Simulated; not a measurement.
**Te: 7 runs along one coordinate**

System: Te (1 atom in the cell).
Method: DFT PBEsol, scalar-relativistic, plane waves, PAW, no spin polarisation.

The 7 runs differ only in the geometry, by a strain of the cell at fixed fractional positions. Against run 4, the strain is εxz = 0.04 η and εzz = η. The structure derives from a Materials Project entry.

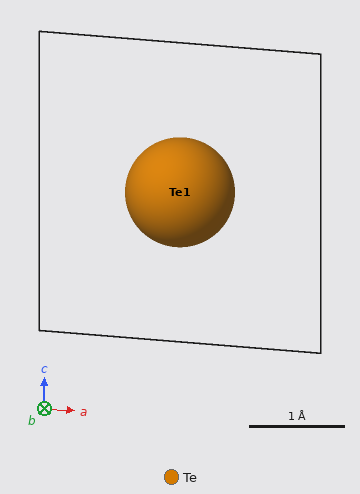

Figure 1. The structure of run 4 (ball-and-stick view of the cell of the calculation, along the b axis; atoms are numbered from 1 in the order of the input).

## Input of run 4
```yaml
crystal:
  lattice:
    - [2.1262355344, 1.2993919001, 1.6192750404]
    - [-2.3749900454, 1.2993919001, 1.934360831]
    - [-0.1243772555, -2.5987838001, 1.7768179358]
  atoms:
    - { symbol: Te, position: [0.5, 0.5, 0.5] }
basis:
  ecutwfc: 420
kpoints:
  mp_grid: { grid: [15, 15, 15] }
hamiltonian:
  xc: pbesol
  pseudopotentials: { kind: paw }
scf:
  occupations: { method: gaussian, width: 0.15 }
output:
  forces: true
  stress: true
  eigenvalues: true
```

Command:
```bash
dft run input.yaml --threads 1 --pin off --max-ram 2048MiB --backend cpu --events-out ev --progress --plain --runs-dir out
```

Lattice vectors (Å) and fractional positions of run 4:
```
   2.126236    1.299392    1.619275
  -2.374990    1.299392    1.934361
  -0.124377   -2.598784    1.776818
Te  0.500000  0.500000  0.500000
```

Run 2 differs from it as follows:
```diff
-    - [2.1262355344, 1.2993919001, 1.6192750404]
-    - [-2.3749900454, 1.2993919001, 1.934360831]
-    - [-0.1243772555, -2.5987838001, 1.7768179358]
+    - [2.1262355344, 1.2993919001, 1.5362976428]
+    - [-2.3749900454, 1.2993919001, 1.8513834334]
+    - [-0.1243772555, -2.5987838001, 1.6938405382]
```

## Results, with one run withheld

| run | strain parameter η (%) | free energy per atom, from the lowest run given (meV) | pressure (GPa) |
| --- | --- | --- | --- |
| 1 | −7.0345 | 50.25 | 5.99 |
| 2 | −4.6930 | ? | ? |
| 3 | −2.3415 | 11.97 | 2.62 |
| 4 | 0.0000 | 2.85 | 1.16 |
| 5 | 2.3415 | 0.00 | −0.16 |
| 6 | 4.6930 | 3.13 | −1.36 |
| 7 | 7.0345 | 11.96 | −2.44 |

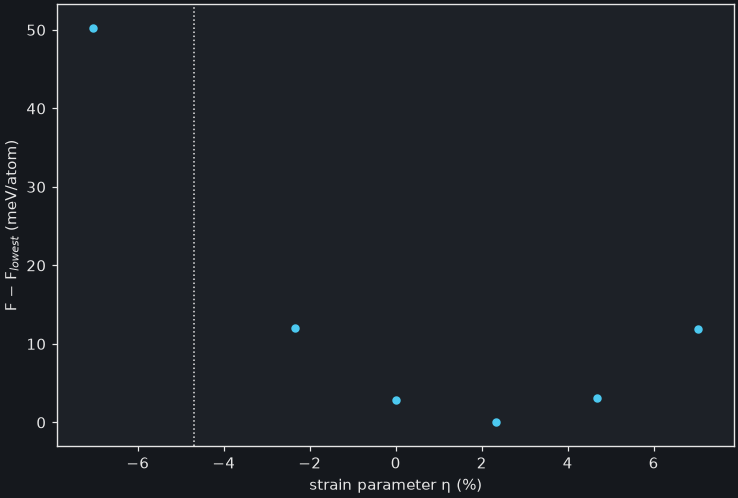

Figure 2. Free energy per atom of the runs given; the dotted line marks run 2.

Estimate the energy of run 2 from the others.

A cubic polynomial in the coordinate, fitted to the 6 runs given, misses them by at most 0.01 meV per atom. With x = η − 0.7822, it reads F = 1.2153 − 1.6506 x + 0.56217 x² − 0.0037343 x³ (meV per atom). At run 2 it gives 27.72 meV per atom, and the run itself gives 27.75. The fit has its minimum at η = 2.2724 %.

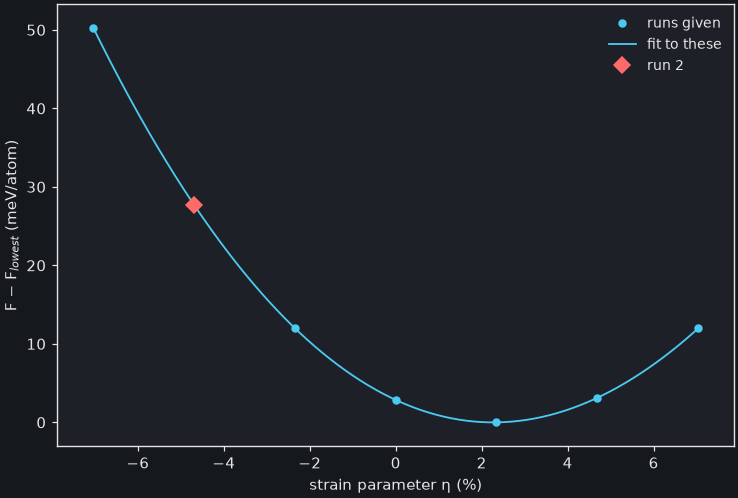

Figure 3. The fit and the withheld run.

## Output, shortened to warnings, some set-up lines, iterations and results (run 2)
```
Basis set: ecut = 420 eV, 583 PW (Γ), exchange–correlation on 40×48×48 points (8 copies of the dense FFT grid, shifted against one another)
Symmetry: 2 space group operations
k-points: 1688 of 3375
Initial density: superposition of atomic densities (neutral atoms: chi_scale 0, normalization atom), corrected by the library's trained network
[...]
SCF iter   1: F=—  HF=-6901.423393 eV  |F-HF|=—  |Δ(HF+E_count)|=         —  Δρ=1.94e-3  dr2=4.51e-4  ethr=1.77e-3  ⟨swp⟩=5.1  Hψ=121985  notcnv=0
SCF iter   2: F=—  HF=-6901.422525 eV  |F-HF|=—  |Δ(HF+E_count)|=   8.67e-4  Δρ=1.10e-3  dr2=1.91e-4  ethr=2.82e-6  ⟨swp⟩=3.0  Hψ=49225  notcnv=0
SCF iter   3: F=—  HF=-6901.422532 eV  |F-HF|=—  |Δ(HF+E_count)|=   6.34e-6  Δρ=2.47e-4  dr2=2.36e-5  ethr=1.19e-6  ⟨swp⟩=2.0  Hψ=33635  notcnv=0
SCF iter   4: F=—  HF=-6901.422516 eV  |F-HF|=—  |Δ(HF+E_count)|=   1.59e-5  Δρ=7.41e-5  dr2=1.13e-6  ethr=1.47e-7  ⟨swp⟩=2.2  Hψ=32831  notcnv=0
SCF iter   5: F=-6901.422517 eV  HF=-6901.422517 eV  |F-HF|=2.73e-9  |Δ(HF+E_count)|=   6.49e-7  Δρ=8.58e-6  dr2=2.02e-8  ethr=7.08e-9  ⟨swp⟩=3.0  Hψ=33799  notcnv=0
SCF iter   6: F=-6901.422517 eV  HF=-6901.422517 eV  |F-HF|=1.24e-9  |Δ(HF+E_count)|=   1.79e-9  Δρ=2.14e-6  dr2=1.63e-9  ethr=1.27e-10  ⟨swp⟩=3.7  Hψ=96329  notcnv=0
SCF 1 converged in 6 iterations: F = -6901.422517 eV  dr2 = 1.63e-9
SCF converged after 6 iterations
Free energy (F): -6901.422517 eV
Harris-Foulkes:  -6901.422517 eV  (|F-HF|=1.24e-9)
Internal energy: -6901.416656 eV  (E = F + TS)
E sigma→0 (E₀):  -6901.419586 eV
Entropy (-TS):   -0.005860 eV (-5.860 meV/atom)
Fermi energy:    10.803593 eV
--- Per-component energies (eV) ---
  E_band       = -236.933359
  E_kinetic    = 181.781271
  E_local      = -1134.537652  (includes V_loc(G=0)·N_el)
  E_nonlocal   = -308.011229
  E_hartree    = 754.152973
  E_xc         = -124.027318
  E_vxc        = -104.985797  (∫ρ·V_xc dr)
  E_paw        = -4584.271080  (= ΣΔE_a)
  E_vpaw       = -379.486814  (= ΣTr[D̂ρ^β])
  E_aug_tail   = -0.000199  (compensation charges beyond the density's cutoff)
  E_ewald      = -1686.878236
  E_core_change = 0.374815  (= ΣΔE_core)
  E_smearing   = -0.005860  (= −TS)
  E_closure    = 0.000000  (closes the sum)
  Σ components = -6901.422517   (vs F -6901.422517, Δ=0.00e0)
--- Forces (eV/Å), atoms counted from 1 ---
  atom   1  Te     0.00000000     0.00000000     0.00000000
  max |Σ_I F_I| component: 0.00e0 eV/Å
--- Stress (GPa, compression-positive) ---
        5.288082       2.957811       3.916451
        2.957811       3.466747       1.349468
        3.916451       1.349468       3.936641
  P = ⅓ Tr σ = 4.2305 GPa (42.305 kbar)
```

Run times: 7 timed runs behind this (PBEsol single point) took 54 to 57 s of wall time each (median 55 s), on one thread of Arm Neoverse N1. The hosts were shared, so the times are rough. The program was a development build.
